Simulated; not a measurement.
# MnO₂: which moments are parallel?

Pyrolusite (MnO₂) in the tetragonal space group P4₂/mnm. Collinear spins, PBEsol+U. Red arrows stand for moments up, blue ones for moments down; the arrows' direction in space is only a way to draw them. Other atoms are drawn small. Thin lines mark a cell that repeats in the calculation.

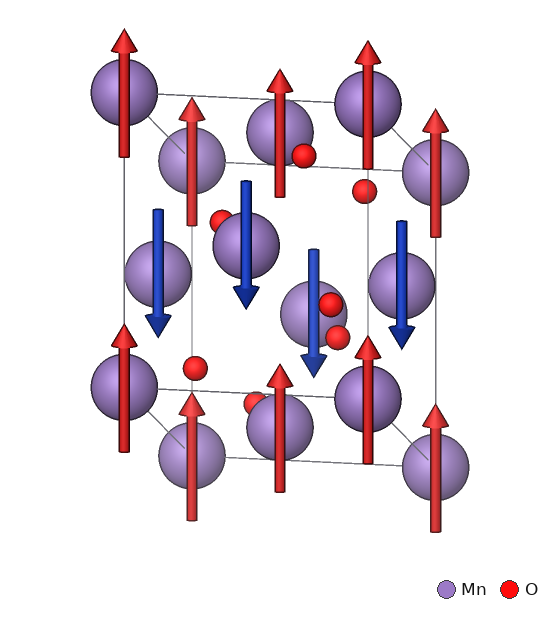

The Mn atoms carry 2.57 μB each, as the program attributes them to the atoms. Counted once each, as many moments point up as down, so the order is antiferromagnetic; the picture shows some atoms more than once. Seen from any one Mn atom, both Mn at 2.87 Å are antiparallel; of the 8 Mn at 3.43 Å, 4 are parallel and 4 antiparallel; of the 4 Mn at 4.40 Å, 2 are parallel and 2 antiparallel. One run doesn't tell whether another order has a lower energy.

Measured cost: 16 s on 8 threads of Arm Neoverse V1, shared host (SCF, PBEsol+U, spin-polarised, MnO2, 12 atoms, k-mesh 7×6×10, cutoff 420 eV).
